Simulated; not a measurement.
**Cl− with CS₂: structure and interaction energy**

Aim: relax the pair, then compute its interaction energy with counterpoise at many levels, up to CCSD(T).

Program: an electronic-structure code, Gaussian basis. Level of theory: PBE0-D4 structure, single points in def2-TZVPPD. These are calculated values, not measurements.

Levels: PBE-D4, revPBE-D4, BLYP-D4, r2SCAN-D4, B97M-V, PBE0-D4, B3LYP-D4, HSE06-D4, wB97X-V, wB97M-V, B2PLYP, Hartree-Fock, MP2, CCSD, CCSD(T). The reference is CCSD(T) extrapolated to the basis limit.

Correlated methods freeze the cores. B3LYP uses VWN-RPA correlation. B2PLYP carries no dispersion term here.

163 further runs of the same task are left out: 163 set aside as unsound or not needed.

## (1) Where the work starts

The pair, from a GFN2-xTB docking trial: 4 atoms, charge -1, spin multiplicity 1.

Atoms are counted from 1 here; the program's logs count them from 0.

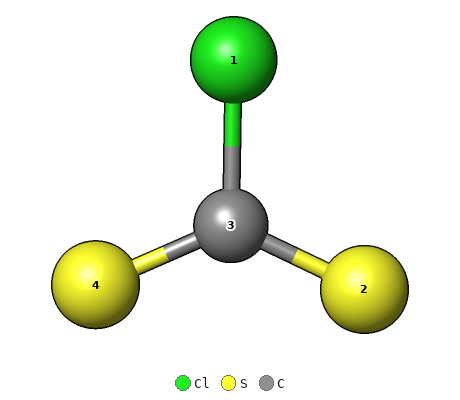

Start geometry, drawn with chlorine green, sulfur yellow, carbon grey; atoms are numbered from 1 in the order of the file.

Geometry (Å):

```xyz
4
CClS2
Cl   -0.06450   -0.10590   -1.71660
S    -0.72470   -1.22930    0.90560
C     0.00050    0.01040    0.11760
S     0.78870    1.32480    0.69340
```

Atoms 1 to 1 are fragment A (Cl−), the rest fragment B (CS₂).

## (2) A first relaxation in a small basis

pre/in.yaml

```yaml
crystal:
  periodic: [false, false, false]
  atoms:
    - {symbol: Cl, position_ang: [-0.064500, -0.105900, -1.716600]}
    - {symbol: S, position_ang: [-0.724700, -1.229300, 0.905600]}
    - {symbol: C, position_ang: [0.000500, 0.010400, 0.117600]}
    - {symbol: S, position_ang: [0.788700, 1.324800, 0.693400]}
basis:
  gaussian: {orbitals: def2-SVPD}
total_charge: -1
hamiltonian: {xc: pbe, dispersion: d4}
relax: {f_tol: 0.03, max_steps: 250}
```

Command:

```bash
$ dft run in.yaml --threads 2 --pin off --events-out ev --progress --plain --max-ram 5222MiB
```

Output (excerpt; [...] marks lines left out):

```text
Functional definition: PBE
  name "PBE"
  cite "Perdew, Burke & Ernzerhof, Phys. Rev. Lett. 77, 3865 (1996) doi:10.1103/PhysRevLett.77.3865"
  parent pbe
[...]
985 factors; their error is unknown
[...]
mean field -35205.84179013 eV, -1293.7908224107 hartree, gradient 1.2e-5 eV, S^2 0.000000; 0 other end points of the search recorded, 0 dependent functions left out
[...]
reference -35205.84182728 eV, -1293.7908237757 hartree; 28, 28 occupied and 73, 73 virtual orbitals, 985 factors
relax step   1: F+E_penalty+E_count = -35206.01148666 eV  Δ(F+E_penalty+E_count) = +0.000e0 eV  max|allowed force component| = 1.219e0 eV/Å  Δτ_max = 0.0000 Å  (26 SCF iters, accepted)
[...]
985 factors; their error is unknown
[...]
mean field -35205.95253590 eV, -1293.7948922425 hartree, gradient 1.1e-5 eV, S^2 0.000000; 1 other end points of the search recorded, 0 dependent functions left out
[...]
reference -35205.95257399 eV, -1293.7948936424 hartree; 28, 28 occupied and 73, 73 virtual orbitals, 985 factors
Total energy: -35206.11845621 eV, -1293.8009897014 hartree
Atom 0 at    -0.076848    -0.106488    -1.822702 Å, force    -0.000483    -0.000783    -0.006725 eV/Å
Atom 1 at    -0.745282    -1.268183     0.922767 Å, force     0.001613     0.002702    -0.005575 eV/Å
Atom 2 at     0.008294     0.011471     0.196831 Å, force     0.000770     0.001317     0.016757 eV/Å
Atom 3 at     0.813836     1.363199     0.703104 Å, force    -0.001900    -0.003236    -0.004456 eV/Å
Dipole moment:     0.000728     0.001014     0.017431 e Å
```

It took 8 s on 2 threads of Arm Neoverse V2, shared host.

Along the way:

```
step  energy from step 1 (eV)  largest force component (eV/Å)
   1                   0.0000                          1.2194
   2                  -0.0122                          0.7802
   3                  -0.0954                          0.2753
   4                  -0.1056                          0.0889
   5                  -0.1069                          0.0168
```

Close pairs (by a distance rule), those that changed most:

```
  bond  before (Å)  after (Å)  change (Å)
Cl1–C3       1.839      2.025      +0.186
 C3–S4       1.637      1.653      +0.016
 S2–C3       1.638      1.653      +0.015
```

## (3) Relaxation at PBE0-D4

relax/in.yaml

```yaml
crystal:
  periodic: [false, false, false]
  atoms:
    - {symbol: Cl, position_ang: [-0.076848, -0.106488, -1.822702]}
    - {symbol: S, position_ang: [-0.745282, -1.268183, 0.922767]}
    - {symbol: C, position_ang: [0.008294, 0.011471, 0.196831]}
    - {symbol: S, position_ang: [0.813836, 1.363199, 0.703104]}
basis:
  gaussian: {orbitals: def2-TZVPD}
total_charge: -1
hamiltonian: {xc: pbe0, dispersion: d4}
relax: {f_tol: 0.005, max_steps: 200}
```

Command:

```bash
$ dft run in.yaml --threads 2 --pin off --events-out ev --progress --plain --max-ram 5222MiB
```

Output (excerpt; [...] marks lines left out):

```text
Functional definition: PBE0
  name "PBE0"
  cite "Adamo & Barone, J. Chem. Phys. 110, 6158 (1999) doi:10.1063/1.478522"
[... 2 set-up lines as earlier in the session ...]
[...]
1112 factors; their error is unknown
[...]
mean field -35220.74145570 eV, -1294.3383750209 hartree, gradient 2.1e-5 eV, S^2 0.000000; 0 other end points of the search recorded, 0 dependent functions left out
[...]
Total energy: -35220.94638127 eV, -1294.3459058967 hartree
Atom 0 at    -0.073046    -0.100911    -1.728014 Å, force     0.000000    -0.000012    -0.000133 eV/Å
Atom 1 at    -0.734230    -1.249490     0.904178 Å, force     0.000671     0.001112    -0.000099 eV/Å
Atom 2 at     0.005748     0.007937     0.135940 Å, force    -0.000018     0.000024     0.000144 eV/Å
Atom 3 at     0.801527     1.342463     0.687896 Å, force    -0.000654    -0.001123     0.000088 eV/Å
Dipole moment:    -0.010283    -0.014205    -0.243250 e Å
```

Wall time 27 s (2 threads of Arm Neoverse V2, shared host).

Step by step:

```
step  energy from step 1 (eV)  largest force component (eV/Å)
   1                   0.0000                          0.6780
   2                  -0.0330                          0.4399
   3                  -0.0525                          0.4955
   4                  -0.0642                          0.0969
   5                  -0.0648                          0.0060
   6                  -0.0648                          0.0011
```

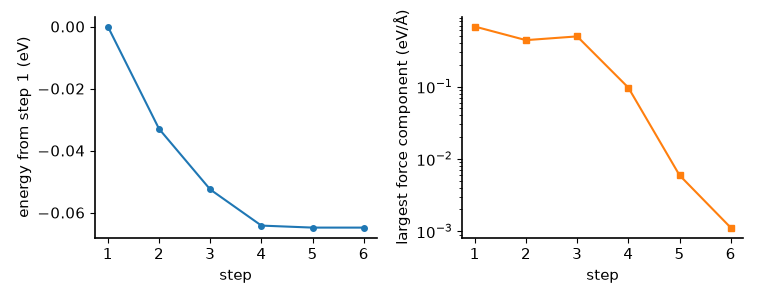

Energy and largest force along the relaxation.

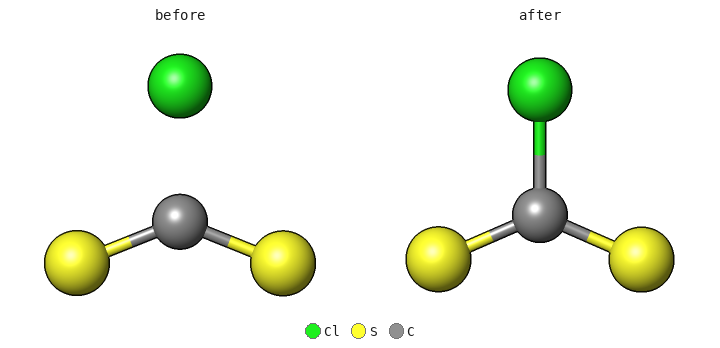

Before and after, at one scale.

Close pairs (by a distance rule), those that changed most:

| bond | before (Å) | after (Å) | change (Å) |
| --- | --- | --- | --- |
| Cl1–C3 | 2.025 | 1.869 | -0.156 |
| C3–S4 | 1.653 | 1.649 | -0.004 |
| S2–C3 | 1.653 | 1.649 | -0.004 |

The shortest distance between the fragments is Cl1–C3, 1.87 Å.

Counterpoise needs three runs a level at this geometry: the pair (ab), and each fragment in the basis of the whole pair, with ghost atoms in place of the other (a, b).

## (4) wB97X-V/def2-TZVPPD

ab/in.yaml

```yaml
crystal:
  periodic: [false, false, false]
  atoms:
    - {symbol: Cl, position_ang: [-0.073046, -0.100911, -1.728014]}
    - {symbol: S, position_ang: [-0.734230, -1.249490, 0.904178]}
    - {symbol: C, position_ang: [0.005748, 0.007937, 0.135940]}
    - {symbol: S, position_ang: [0.801527, 1.342463, 0.687896]}
basis:
  gaussian: {orbitals: "def2-TZVPPD.json"}
total_charge: -1
hamiltonian: {xc: {name: wB97X-V}}
```

a/in.yaml

```yaml
crystal:
  periodic: [false, false, false]
  atoms:
    - {symbol: Cl, position_ang: [-0.073046, -0.100911, -1.728014]}
basis:
  gaussian:
    orbitals: "def2-TZVPPD.json"
    ghost_atoms:
      - {symbol: S, position_ang: [-0.734230, -1.249490, 0.904178]}
      - {symbol: C, position_ang: [0.005748, 0.007937, 0.135940]}
      - {symbol: S, position_ang: [0.801527, 1.342463, 0.687896]}
total_charge: -1
hamiltonian: {xc: {name: wB97X-V}}
```

b/in.yaml

```yaml
crystal:
  periodic: [false, false, false]
  atoms:
    - {symbol: S, position_ang: [-0.734230, -1.249490, 0.904178]}
    - {symbol: C, position_ang: [0.005748, 0.007937, 0.135940]}
    - {symbol: S, position_ang: [0.801527, 1.342463, 0.687896]}
basis:
  gaussian:
    orbitals: "def2-TZVPPD.json"
    ghost_atoms:
      - {symbol: Cl, position_ang: [-0.073046, -0.100911, -1.728014]}
hamiltonian: {xc: {name: wB97X-V}}
```

The basis file named in the input lies beside it (Basis Set Exchange, JSON).

One command serves all of them, each in its own folder.

Command:

```bash
$ dft run in.yaml --threads 2 --pin off --events-out ev --progress --plain --max-ram 5222MiB
```

Output in ab (excerpt; [...] marks lines left out):

```text
Functional definition: wB97X-V
  name "wB97X-V"
  cite "Mardirossian & Head-Gordon, Phys. Chem. Chem. Phys. 16, 9904 (2014) doi:10.1039/C3CP54374A"
  cite "Becke, J. Chem. Phys. 107, 8554 (1997) doi:10.1063/1.475007"
  cite "Vydrov & Van Voorhis, J. Chem. Phys. 133, 244103 (2010) doi:10.1063/1.3521275"
[...]
      + integral(e_c_pw_opposite_spin*poly(b97_u_opposite, cos0, cos1)) + vv10(b, c)
1179 factors; their error is unknown
225 factors; integrals over basis functions are off by at most 5.1e-5 eV
[...]
mean field -35227.98853177 eV, -1294.6047001543 hartree, gradient 2.9e-5 eV, S^2 0.000000; 0 other end points of the search recorded, 0 dependent functions left out
reference -35227.98852910 eV, -1294.6047000560 hartree; 28, 28 occupied and 162, 162 virtual orbitals, 1179 factors
Total energy: -35227.98852910 eV, -1294.6047000560 hartree
```

Output in a (excerpt; [...] marks lines left out):

```text
[... 5 set-up lines as earlier in the session ...]
[...]
      + integral(e_c_pw_opposite_spin*poly(b97_u_opposite, cos0, cos1)) + vv10(b, c)
1113 factors; their error is unknown
214 factors; integrals over basis functions are off by at most 4.7e-5 eV
[...]
mean field -12523.03316406 eV, -460.2129803626 hartree, gradient 3.4e-5 eV, S^2 0.000000; 0 other end points of the search recorded, 0 dependent functions left out
reference -12523.03316172 eV, -460.2129802763 hartree; 9, 9 occupied and 181, 181 virtual orbitals, 1113 factors
Total energy: -12523.03316172 eV, -460.2129802763 hartree
```

b printed (excerpt; [...] marks lines left out):

```text
[... 5 set-up lines as earlier in the session ...]
[...]
      + integral(e_c_pw_opposite_spin*poly(b97_u_opposite, cos0, cos1)) + vv10(b, c)
1175 factors; their error is unknown
216 factors; integrals over basis functions are off by at most 5.5e-5 eV
[...]
mean field -22703.12038195 eV, -834.3242853090 hartree, gradient 1.3e-5 eV, S^2 0.000000; 0 other end points of the search recorded, 0 dependent functions left out
reference -22703.12037909 eV, -834.3242852040 hartree; 19, 19 occupied and 171, 171 virtual orbitals, 1175 factors
Total energy: -22703.12037909 eV, -834.3242852040 hartree
```

They took 8 s (ab), 4.3 s (a), 7 s (b) on 2 threads of Arm Neoverse V2, shared host; peak memory 0.47 GiB.

Interaction energy, ab − a − b: -1835 meV.

## (5) wB97M-V/def2-TZVPPD

Each input of step 4 (ab, a, b) changes in the same lines:

```diff
-hamiltonian: {xc: {name: wB97X-V}}
+hamiltonian: {xc: {name: wB97M-V}}
```

Each run has its own folder and the same command.

Command:

```bash
$ dft run in.yaml --threads 2 --pin off --events-out ev --progress --plain --max-ram 5222MiB
```

Output in ab (excerpt; [...] marks lines left out):

```text
Functional definition: wB97M-V
  name "wB97M-V"
  cite "Mardirossian & Head-Gordon, J. Chem. Phys. 144, 214110 (2016) doi:10.1063/1.4952647"
[... 2 set-up lines as earlier in the session ...]
  # Of w^i u^j: cxij and so on, Table III.
[...]
  gx(w, u) = 1 - cx + cx01*u + cx10*w
[...]
      + integral(e_c_pw_mod_opposite_spin*gos(b97_w_opposite, b97_u_opposite)) + vv10(b, c)
1137 factors; their error is unknown
225 factors; integrals over basis functions are off by at most 5.1e-5 eV
[...]
mean field -35231.66998251 eV, -1294.7399909736 hartree, gradient 2.7e-5 eV, S^2 0.000000; 0 other end points of the search recorded, 0 dependent functions left out
reference -35231.67004526 eV, -1294.7399932795 hartree; 28, 28 occupied and 162, 162 virtual orbitals, 1137 factors
Total energy: -35231.67004526 eV, -1294.7399932795 hartree
```

Output in a (excerpt; [...] marks lines left out):

```text
[... 5 set-up lines as earlier in the session ...]
  # Of w^i u^j: cxij and so on, Table III.
[...]
  gx(w, u) = 1 - cx + cx01*u + cx10*w
[...]
      + integral(e_c_pw_mod_opposite_spin*gos(b97_w_opposite, b97_u_opposite)) + vv10(b, c)
1113 factors; their error is unknown
214 factors; integrals over basis functions are off by at most 4.7e-5 eV
[...]
mean field -12524.31318058 eV, -460.2600201018 hartree, gradient 6.4e-5 eV, S^2 0.000000; 0 other end points of the search recorded, 0 dependent functions left out
reference -12524.31324060 eV, -460.2600223075 hartree; 9, 9 occupied and 181, 181 virtual orbitals, 1113 factors
Total energy: -12524.31324060 eV, -460.2600223075 hartree
```

b printed (excerpt; [...] marks lines left out):

```text
[... 5 set-up lines as earlier in the session ...]
  # Of w^i u^j: cxij and so on, Table III.
[...]
  gx(w, u) = 1 - cx + cx01*u + cx10*w
[...]
      + integral(e_c_pw_mod_opposite_spin*gos(b97_w_opposite, b97_u_opposite)) + vv10(b, c)
1133 factors; their error is unknown
216 factors; integrals over basis functions are off by at most 5.5e-5 eV
[...]
mean field -22705.63645315 eV, -834.4167492201 hartree, gradient 1.6e-5 eV, S^2 0.000000; 0 other end points of the search recorded, 0 dependent functions left out
reference -22705.63653052 eV, -834.4167520636 hartree; 19, 19 occupied and 171, 171 virtual orbitals, 1133 factors
Total energy: -22705.63653052 eV, -834.4167520636 hartree
```

They took 10 s (ab), 4.6 s (a), 8 s (b) on 2 threads of Arm Neoverse V2, shared host; peak memory 0.48 GiB.

E(ab) − E(a) − E(b) = -1720 meV.

## (6) B2PLYP/def2-TZVPPD

The same edit goes into each in.yaml of step 5 (ab, a, b):

```diff
-hamiltonian: {xc: {name: wB97M-V}}
+hamiltonian: {xc: {name: B2PLYP}}
```

Each run has its own folder and the same command.

Command:

```bash
$ dft run in.yaml --threads 2 --pin off --events-out ev --progress --plain --max-ram 5222MiB
```

ab printed (excerpt; [...] marks lines left out):

```text
Functional definition: B2PLYP
  name "B2PLYP"
  cite "Grimme, J. Chem. Phys. 124, 034108 (2006) doi:10.1063/1.2148954"
  cite "Becke, Phys. Rev. A 38, 3098 (1988) doi:10.1103/PhysRevA.38.3098"
  cite "Lee, Yang & Parr, Phys. Rev. B 37, 785 (1988) doi:10.1103/PhysRevB.37.785"
[...]
1129 factors; integrals over basis functions are off by at most 7.8e-4 eV
[...]
mean field -35215.98642028 eV, -1294.1636306923 hartree, gradient 2.6e-6 eV, S^2 0.000000; 0 other end points of the search recorded, 0 dependent functions left out
16 core orbitals not correlated: weight in the atoms' cores, before any rotation towards them, 1.000 or more for the frozen orbitals, at most 0.000 for the correlated occupied ones
reference -35215.98656688 eV, -1294.1636360798 hartree; 12, 12 occupied and 162, 162 virtual orbitals, 1129 factors
second order -24.21497928 eV of doubles, -0.00000000 eV of singles
Total energy: -35222.52461129 eV, -1294.4039047801 hartree
```

Output in a (excerpt; [...] marks lines left out):

```text
[... 5 set-up lines as earlier in the session ...]
[...]
1131 factors; integrals over basis functions are off by at most 8.0e-4 eV
[...]
mean field -12519.61649833 eV, -460.0874202127 hartree, gradient 5.9e-6 eV, S^2 0.000000; 0 other end points of the search recorded, 0 dependent functions left out
5 core orbitals not correlated: weight in the atoms' cores, before any rotation towards them, 1.000 or more for the frozen orbitals, at most 0.000 for the correlated occupied ones
reference -12519.61663874 eV, -460.0874253728 hartree; 4, 4 occupied and 181, 181 virtual orbitals, 1131 factors
second order -6.84647093 eV of doubles, -0.00000000 eV of singles
Total energy: -12521.46518589 eV, -460.1553582276 hartree
```

Log of b (excerpt; [...] marks lines left out):

```text
[... 5 set-up lines as earlier in the session ...]
[...]
1130 factors; integrals over basis functions are off by at most 7.7e-4 eV
[...]
mean field -22694.83968008 eV, -834.0199751282 hartree, gradient 7.2e-6 eV, S^2 0.000000; 0 other end points of the search recorded, 0 dependent functions left out; unrestricted orbitals would lower it
11 core orbitals not correlated: weight in the atoms' cores, before any rotation towards them, 1.000 or more for the frozen orbitals, at most 0.000 for the correlated occupied ones
reference -22694.83984508 eV, -834.0199811919 hartree; 8, 8 occupied and 171, 171 virtual orbitals, 1130 factors
second order -18.13392669 eV of doubles, -0.00000000 eV of singles
Total energy: -22699.73600529 eV, -834.1999117608 hartree
```

They took 6 s (ab), 2.9 s (a), 3.8 s (b) on 2 threads of Arm Neoverse V2, shared host.

E(ab) − E(a) − E(b) = -1323 meV.

## (7) B97M-V/def2-TZVPPD

The same edit goes into each in.yaml of step 6 (ab, a, b):

```diff
-hamiltonian: {xc: {name: B2PLYP}}
+hamiltonian: {xc: {name: B97M-V}}
```

Each run has its own folder and the same command.

Command:

```bash
$ dft run in.yaml --threads 2 --pin off --events-out ev --progress --plain --max-ram 5222MiB
```

ab printed (excerpt; [...] marks lines left out):

```text
Functional definition: B97M-V
  name "B97M-V"
  cite "Mardirossian & Head-Gordon, J. Chem. Phys. 142, 074111 (2015) doi:10.1063/1.4907719"
[... 2 set-up lines as earlier in the session ...]
  # Of w^i u^j: cxij and so on, Table III.
[...]
  gx(w, u) = cx00 + cx01*u + cx02*u^2 + (cx10 + cx11*u)*w
[...]
  gos(w, u) = cos00 + cos01*u + cos03*u^3 + cos10*w + cos32*w^3*u^2
[...]
      + integral(e_c_pw_mod_opposite_spin*gos(b97_w_opposite, b97_u_opposite)) + vv10(b, c)
1134 factors; their error is unknown
[...]
mean field -35225.02554323 eV, -1294.4958123339 hartree, gradient 2.9e-5 eV, S^2 0.000000; 0 other end points of the search recorded, 0 dependent functions left out
reference -35225.02561929 eV, -1294.4958151289 hartree; 28, 28 occupied and 162, 162 virtual orbitals, 1134 factors
Total energy: -35225.02561929 eV, -1294.4958151289 hartree
```

a printed (excerpt; [...] marks lines left out):

```text
[... 5 set-up lines as earlier in the session ...]
  # Of w^i u^j: cxij and so on, Table III.
[...]
  gx(w, u) = cx00 + cx01*u + cx02*u^2 + (cx10 + cx11*u)*w
[...]
  gos(w, u) = cos00 + cos01*u + cos03*u^3 + cos10*w + cos32*w^3*u^2
[...]
      + integral(e_c_pw_mod_opposite_spin*gos(b97_w_opposite, b97_u_opposite)) + vv10(b, c)
1110 factors; their error is unknown
[...]
mean field -12521.67133591 eV, -460.1629341009 hartree, gradient 4.1e-5 eV, S^2 0.000000; 0 other end points of the search recorded, 0 dependent functions left out
reference -12521.67141488 eV, -460.1629370030 hartree; 9, 9 occupied and 181, 181 virtual orbitals, 1110 factors
Total energy: -12521.67141488 eV, -460.1629370030 hartree
```

b printed (excerpt; [...] marks lines left out):

```text
[... 5 set-up lines as earlier in the session ...]
  # Of w^i u^j: cxij and so on, Table III.
[...]
  gx(w, u) = cx00 + cx01*u + cx02*u^2 + (cx10 + cx11*u)*w
[...]
  gos(w, u) = cos00 + cos01*u + cos03*u^3 + cos10*w + cos32*w^3*u^2
[...]
      + integral(e_c_pw_mod_opposite_spin*gos(b97_w_opposite, b97_u_opposite)) + vv10(b, c)
1133 factors; their error is unknown
[...]
mean field -22701.79721849 eV, -834.2756599488 hartree, gradient 4.2e-5 eV, S^2 0.000000; 0 other end points of the search recorded, 0 dependent functions left out
reference -22701.79730737 eV, -834.2756632149 hartree; 19, 19 occupied and 171, 171 virtual orbitals, 1133 factors
Total energy: -22701.79730737 eV, -834.2756632149 hartree
```

Times: 8 s (ab), 4.3 s (a), 6 s (b) on 2 threads of Arm Neoverse V2, shared host.

Interaction energy, ab − a − b: -1557 meV.

## (8) CCSD(T)/def2-TZVPPD

The same edit goes into each in.yaml of step 7 (ab, a, b):

```diff
-hamiltonian: {xc: {name: B97M-V}}
+correlation: {method: ccsd_t}
```

The same command starts each run, in its folder.

Command:

```bash
$ dft run in.yaml --threads 2 --pin off --events-out ev --progress --plain --max-ram 5222MiB
```

ab printed (excerpt; [...] marks lines left out):

```text
Functional definition: HF
  name "HF"
  cite "Fock, Z. Phys. 61, 126 (1930) doi:10.1007/BF01340294"
[... 1 set-up line as earlier in the session ...]
[...]
1129 factors; integrals over basis functions are off by at most 7.8e-4 eV
[...]
mean field -35171.04415294 eV, -1292.5120328307 hartree, gradient 1.7e-6 eV, S^2 0.000000; 0 other end points of the search recorded, 0 dependent functions left out
16 core orbitals not correlated: weight in the atoms' cores, before any rotation towards them, 1.000 or more for the frozen orbitals, at most 0.000 for the correlated occupied ones
reference -35171.04415294 eV, -1292.5120328307 hartree; 12, 12 occupied and 162, 162 virtual orbitals, 1129 factors
second order -19.34546839 eV of doubles, -0.00000000 eV of singles
cycle   1  -19.40166829 eV  change   -5.6e-2 eV  update   1.3e-1
[...]
cycle  10  -20.12410440 eV  change    2.4e-6 eV  update   2.4e-5
perturbative correction -1.22725135 eV, -0.0451006552 hartree
Total energy: -35192.39550869 eV, -1293.2966806820 hartree
```

a printed (excerpt; [...] marks lines left out):

```text
[... 4 set-up lines as earlier in the session ...]
[...]
1131 factors; integrals over basis functions are off by at most 8.0e-4 eV
[...]
mean field -12505.39671308 eV, -459.5648527434 hartree, gradient 1.3e-6 eV, S^2 0.000000; 0 other end points of the search recorded, 0 dependent functions left out
5 core orbitals not correlated: weight in the atoms' cores, before any rotation towards them, 1.000 or more for the frozen orbitals, at most 0.000 for the correlated occupied ones
reference -12505.39671308 eV, -459.5648527434 hartree; 4, 4 occupied and 181, 181 virtual orbitals, 1131 factors
second order -5.63426104 eV of doubles, -0.00000000 eV of singles
cycle   1  -5.93506667 eV  change   -3.0e-1 eV  update   4.0e-2
[...]
cycle  10  -6.05320257 eV  change   -3.4e-6 eV  update   4.2e-6
perturbative correction -0.25723201 eV, -0.0094531020 hartree
Total energy: -12511.70714766 eV, -459.7967569368 hartree
```

Output in b (excerpt; [...] marks lines left out):

```text
[... 4 set-up lines as earlier in the session ...]
[...]
1130 factors; integrals over basis functions are off by at most 7.7e-4 eV
[...]
mean field -22664.00469456 eV, -832.8868103111 hartree, gradient 2.0e-6 eV, S^2 0.000000; 0 other end points of the search recorded, 0 dependent functions left out; unrestricted orbitals would lower it
[...]
reference -22664.00469456 eV, -832.8868103111 hartree; 8, 8 occupied and 171, 171 virtual orbitals, 1130 factors
second order -14.01009015 eV of doubles, -0.00000000 eV of singles
cycle   1  -13.47442240 eV  change    5.4e-1 eV  update   1.7e-1
[...]
cycle  11  -14.24234400 eV  change   -1.3e-5 eV  update   9.3e-6
perturbative correction -1.12050316 eV, -0.0411777316 hartree
Total energy: -22679.36754172 eV, -833.4513845308 hartree
```

They took 20 s (ab), 7 s (a), 11 s (b) on 2 threads of Arm Neoverse V2, shared host; peak memory 1.3 GiB.

E(ab) − E(a) − E(b) = -1321 meV.

[end of part 1 of 2]
